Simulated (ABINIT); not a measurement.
# Beyond one shot: CaF2 (Fluorite), part 3 of 3

How far does self-consistency move the gap of CaF2 (Fluorite)?

ABINIT 10.8.3; LDA and many-body steps on it, plane waves. Known limits of the many-body steps: not at the basis limit; coarse k mesh.

So far. Step 11 (Self-consistent COHSEX, cycle 3): Against the cycle before, the gap moves by +0.077 eV.

## 13. Screening, 4×4×4 mesh, 28 bands, screening to 87.1 eV

This step: RPA screening on LDA from quasiparticle energies and orbitals, plane waves, norm-conserving pseudopotentials.

run.abi reads:

```
acell 3*1.0 Angstrom
rprim 
  0.000000000000 2.731000000000 2.731000000000
  2.731000000000 0.000000000000 2.731000000000
  2.731000000000 2.731000000000 -0.000000000000
ntypat 2
znucl 20 9
natom 3
typat 1 2 2
xred 
  0.000000000000 0.000000000000 0.000000000000
  0.250000000000 0.250000000000 0.250000000000
  0.750000000000 0.750000000000 0.750000000000
pp_dirpath "pseudos"
pseudos "Ca.upf, F.upf"
ecut 36
ngkpt 4 4 4
nshiftk 1
shiftk 0 0 0
kptopt 1
chksymbreak 0
istwfk *1
occopt 1
irdwfk 1
optdriver 3
nband 28
ecuteps 3.2
inclvkb 2
awtr 1
symchi 1
gwcalctyp 27
nfreqre 1
nfreqim 0
irdqps 1
nqptdm 7
qptdm 
  0.2500000000 0.0000000000 0.0000000000
  0.5000000000 0.0000000000 0.0000000000
  0.2500000000 0.2500000000 0.0000000000
  0.5000000000 0.2500000000 0.0000000000
  -0.2500000000 0.2500000000 0.0000000000
  0.5000000000 0.5000000000 0.0000000000
  -0.2500000000 0.5000000000 0.2500000000
indata_prefix "in"
outdata_prefix "out"
tmpdata_prefix "tmp"
```

mrgscr.stdin reads:

```
2
merged
q0_SCR
out_SCR
1
```

Launch:

```console
$ OMP_NUM_THREADS=1 mpirun -n 4 abinit run.abi > log; mrgscr < mrgscr.stdin
```

Numbers of over 12 decimals in the logs are rounded to 6 here.

What it wrote:

```text
.Version 10.8.3 of ABINIT. v10.8.2 released Aug 2026.

 Symmetries : space group Fm -3 m (#225); Bravais cF (face-center cubic)
[... echo of the input left out ...]
== DATASET  1 ==================================================================
-   mpi_nproc: 4, omp_nthreads: 1 (-1 if OMP is not activated)

--- !DatasetInfo
iteration_state: {dtset: 1, }
dimensions: {natom: 3, nkpt: 8, mband: 28, nsppol: 1, nspinor: 1, nspden: 1, mpw: 2874, }
cutoff_energies: {ecut:  36.0, pawecutdg:  -1.0, }
[...]
q-point number  1        q = ( 0.250000, 0.000000, 0.000000) [r.l.u.]
--------------------------------------------------------------------------------
[... chi0 elements left out ...]
  Average fulfillment of the sum rule on Im[epsilon] for q-point    2 :     47.89  [%]

--------------------------------------------------------------------------------
  q-point number  2        q = ( 0.500000, 0.000000, 0.000000) [r.l.u.]
--------------------------------------------------------------------------------
[... chi0 elements left out ...]
  Average fulfillment of the sum rule on Im[epsilon] for q-point    3 :     38.08  [%]

 [... 5 further q-points ...]
```

Wall time 6.9 s (4 MPI ranks of Arm Neoverse N1, shared host); peak memory 0.42 GiB; 27 s of CPU time.

Numbers from this step:

| Property | Result |
| --- | --- |
| plasma frequency | 28.50 eV |
| plane waves in the screening matrix | 65 |

This screening reads the quasiparticle levels of the cycle before.

## 14. Self-consistent COHSEX, cycle 4

This step: self-consistent COHSEX on LDA, plane waves, norm-conserving pseudopotentials.

Edit run.abi of step 13 so:

```diff
@@ -24,14 +24,10 @@
 irdwfk 1
-optdriver 3
+optdriver 4
 nband 28
-ecuteps 3.2
-inclvkb 2
-awtr 1
-symchi 1
 gwcalctyp 27
-nfreqre 1
-nfreqim 0
-irdqps 1
-nqptdm 7
-qptdm 
+ecutsigx 36
+symsigma 0
+nkptgw 8
+kptgw 
+  0.0000000000 0.0000000000 0.0000000000
   0.2500000000 0.0000000000 0.0000000000
@@ -43,2 +39,14 @@
   -0.2500000000 0.5000000000 0.2500000000
+bdgw 
+  7 18
+  7 18
+  7 18
+  7 18
+  7 18
+  7 18
+  7 18
+  7 18
+ecuteps 3.2
+irdscr 1
+irdqps 1
 indata_prefix "in"
```

Launch:

```console
$ OMP_NUM_THREADS=1 mpirun -n 4 abinit run.abi > log
```

What it wrote:

```text
.Version 10.8.3 of ABINIT. v10.8.2 released Aug 2026.

 Symmetries : space group Fm -3 m (#225); Bravais cF (face-center cubic)
[... echo of the input left out ...]
== DATASET  1 ==================================================================
-   mpi_nproc: 4, omp_nthreads: 1 (-1 if OMP is not activated)

--- !DatasetInfo
iteration_state: {dtset: 1, }
dimensions: {natom: 3, nkpt: 8, mband: 28, nsppol: 1, nspinor: 1, nspden: 1, mpw: 2874, }
cutoff_energies: {ecut:  36.0, pawecutdg:  -1.0, }
[...]
.  kptgw no:  3; Maximum DeltaE = (  -0.001  -0.000) for band index:  7
[...]
.  kptgw no:  7; Maximum DeltaE = (  -0.000  -0.000) for band index: 12
.  kptgw no:  8; Maximum DeltaE = (  -0.001  -0.000) for band index:  7

== END DATASET(S) ==============================================================
================================================================================

 -outvars: echo values of variables after computation  --------
           etotal      0.0000000000E+00
            nband          28
             nkpt           8
          spgroup         225
 [... the other variables as echoed above ...]

 Calculation completed.
```

It took 58 s on 4 MPI ranks; peak memory 0.89 GiB.

Numbers from this step:

```yaml
quasiparticle_gap_on_the_mesh: 12.93 eV
gap_of_the_density_functional_on_the_mesh: 6.948 eV
k_of_the_valence_top: 0.5, 0.5, 0
k_of_the_conduction_bottom: 0, 0, 0
least_direct_quasiparticle_gap_on_the_computed_points: 13.25 eV
```

Against the cycle before, the gap moves by +0.007 eV.

## 15. Side by side

Times are wall times on 4 MPI ranks of Arm Neoverse N1, shared host, good to a factor of about two. A run's time includes the screening step that it read.

```
                            run   mesh  bands  screening cutoff (eV)  DFT gap (eV)  gap on the mesh (eV)  direct (eV)  ε∞ used  time
                           G0W0  4×4×4     28                   87.1         6.948                11.026       11.317     2.20  13 s
self-consistent COHSEX, cycle 1  4×4×4     28                   87.1         6.948                11.942       12.250     2.20  66 s
self-consistent COHSEX, cycle 2  4×4×4     28                   87.1         6.948                12.843       13.162     1.86  69 s
self-consistent COHSEX, cycle 3  4×4×4     28                   87.1         6.948                12.920       13.243     1.82  69 s
self-consistent COHSEX, cycle 4  4×4×4     28                   87.1         6.948                12.927       13.249     1.82  69 s
```

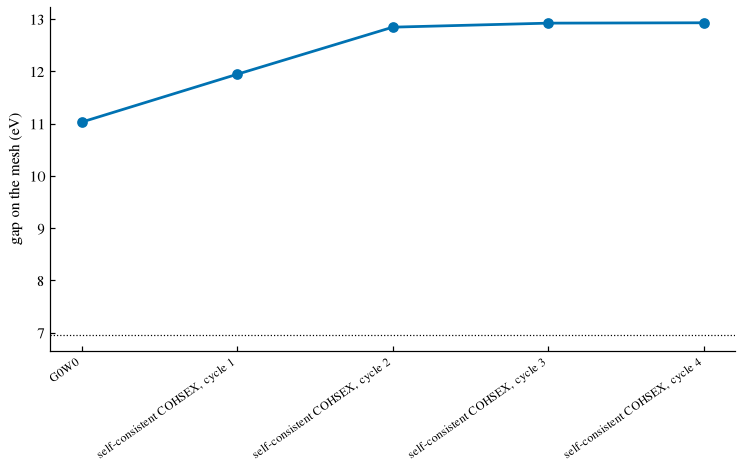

The gap through the cycles; the dotted line is the starting gap.

## 16. Summary of results

```json
{
 "G0W0": "11.026 eV",
 "self-consistent COHSEX, cycle 1": "11.942 eV",
 "self-consistent COHSEX, cycle 2": "12.843 eV",
 "self-consistent COHSEX, cycle 3": "12.920 eV",
 "self-consistent COHSEX, cycle 4": "12.927 eV",
 "known limits": "not at the basis limit; coarse k mesh"
}
```

What this shows: Only the bands that the input lists are updated; the others, empty or deep, keep the functional's energies or take a rigid shift. Self-consistent COHSEX ends at 12.93 eV, +1.90 eV from G0W0, after 4 cycles that took 4.4 min beside the first screening; the last moved the gap by 0.007 eV. Bands and cutoff are finite, so the gap is not at the basis limit. The miss can reach some tenths of an eV and take either sign; the mesh is an error of its own. The 4×4×4 mesh is coarse for this cell, which bears on the long-range parts of exchange and screening. In the updated screening the q = 0 part is built from Kohn-Sham bands under a rigid shift, the other q from the quasiparticle levels.

[Paths, hosts, dates, memory and timing lines, banners, echoed tables and standing remarks are left out of the program output.]

[Logs are printed without paths, hosts, clocks, repeated set-up lines and the standing remarks that a program may print on its own settings, such as how far it seeks lower states.]

[Runs of the session that timed out or met a known fault of the program may be left out.]

[Hosts, paths, dates, database ids (printed as entryN), source tags and the programs' standing remarks are cut or masked in the printed files.]

[G0W0 gaps are taken among the corrected bands and points alone; a level outside them can change the order at an edge.]

[Where the unnamed code stands beside ABINIT at settings called matched, ABINIT's density can come from a denser mesh and the files from another edition; pairs whose starting gaps differed by over 0.03 eV were left out, so agreement reads better than it is.]
